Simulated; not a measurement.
**Run report: MgSiNH5, single-point calculation**

- system: MgSiNH5
- method: RKS wB97M-V/def2-TZVPP

The geometry comes from this level: PBE0-D4/def2-TZVP.

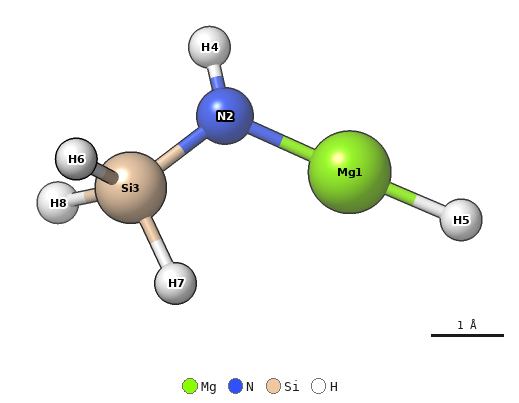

The input geometry (ball-and-stick view, seen at a tilt; atoms are numbered from 1 in the order of the input). Sticks mark near contacts. Bond lengths as drawn: H–Mg 1.69 Å, H–N 1.01 Å, H–Si 1.49 to 1.50 Å, Mg–N 1.91 Å and N–Si 1.70 Å.

Input
```yaml
crystal:
  periodic: [false, false, false]
  atoms:
    - {symbol: Mg, position_ang: [0.496601, 0.674082, -1.854941]}
    - {symbol: N, position_ang: [-0.631682, -0.006828, -0.472435]}
    - {symbol: Si, position_ang: [0.106332, -0.432351, 1.002804]}
    - {symbol: H, position_ang: [-1.630930, -0.139752, -0.533343]}
    - {symbol: H, position_ang: [1.468308, 1.280613, -3.101011]}
    - {symbol: H, position_ang: [-0.337310, 0.345926, 2.198636]}
    - {symbol: H, position_ang: [1.563584, -0.128559, 0.792914]}
    - {symbol: H, position_ang: [0.008304, -1.873314, 1.385679]}
basis:
  gaussian: {orbitals: def2-TZVPP}
hamiltonian: {xc: {name: wB97M-V}}
```

Launch command:
```bash
dft run in.yaml --threads 2 --pin off --events-out ev --progress --plain --max-ram 4352MiB
```

What the program printed
```
Functional definition: wB97M-V
  name "wB97M-V"
  cite "Mardirossian & Head-Gordon, J. Chem. Phys. 144, 214110 (2016) doi:10.1063/1.4952647"
  cite "Becke, J. Chem. Phys. 107, 8554 (1997) doi:10.1063/1.475007"
  cite "Vydrov & Van Voorhis, J. Chem. Phys. 133, 244103 (2010) doi:10.1063/1.3521275"
  # Of w^i u^j: cxij and so on, Table III.
  parameter omega = 0.3/bohr
  parameter cx = 0.15
  parameter cx01 = 1.007
  parameter cx10 = 0.259
  parameter css00 = 0.443
  parameter css04 = -1.437
  parameter css10 = -4.535
  parameter css20 = -3.390
  parameter css43 = 4.278
  parameter cos00 = 1.000
  parameter cos10 = 1.358
  parameter cos20 = 2.924
  parameter cos21 = -8.812
  parameter cos60 = -1.390
  parameter cos61 = 9.142
  parameter b = 6.0
  parameter c = 0.01
  gx(w, u) = 1 - cx + cx01*u + cx10*w
  gss(w, u) = css00 + css04*u^4 + css10*w + css20*w^2 + css43*w^4*u^3
  gos(w, u) = cos00 + cos10*w + (cos20 + cos21*u)*w^2 + (cos60 + cos61*u)*w^6
  exchange = spin_sum(e_x_unif_sr(omega)*gx(b97_w, b97_u_x)) + cx*exact_x_sr(omega) + exact_x_lr(omega)
  correlation = spin_sum(e_c_pw_mod_same_spin*gss(b97_w, b97_u_same))
      + integral(e_c_pw_mod_opposite_spin*gos(b97_w_opposite, b97_u_opposite)) + vv10(b, c)
1029 factors; their error is unknown
262 factors; integrals over basis functions are off by at most 3.5e-5 eV
mean field evaluation 1: about -14886.8933 eV, gradient 5.7e1 eV
mean field evaluation 2: about -14883.5099 eV, gradient 6.7e1 eV
mean field evaluation 4: about -14893.2737 eV, gradient 5.9e-1 eV
mean field evaluation 8: about -14893.2981 eV, gradient 1.7e-1 eV
mean field -14893.29814263 eV, -547.3186117015 hartree, gradient 8.4e-5 eV, S^2 0.000000; 0 other end points of the search recorded, 0 dependent functions left out
reference -14893.29820559 eV, -547.3186140153 hartree; 19, 19 occupied and 156, 156 virtual orbitals, 1029 factors
Total energy: -14893.29820559 eV, -547.3186140153 hartree
```

Summary

| quantity | value |
| --- | --- |
| outcome | converged |
| total energy | −14893.2982 eV |
| SCF solution under orbital rotations | stable |
| hardware | 2 threads of Arm Neoverse V1, 23 GiB of memory available, shared host |
| wall time | 9 s (CPU time 17 s) |
| peak memory | 0.47 GiB |
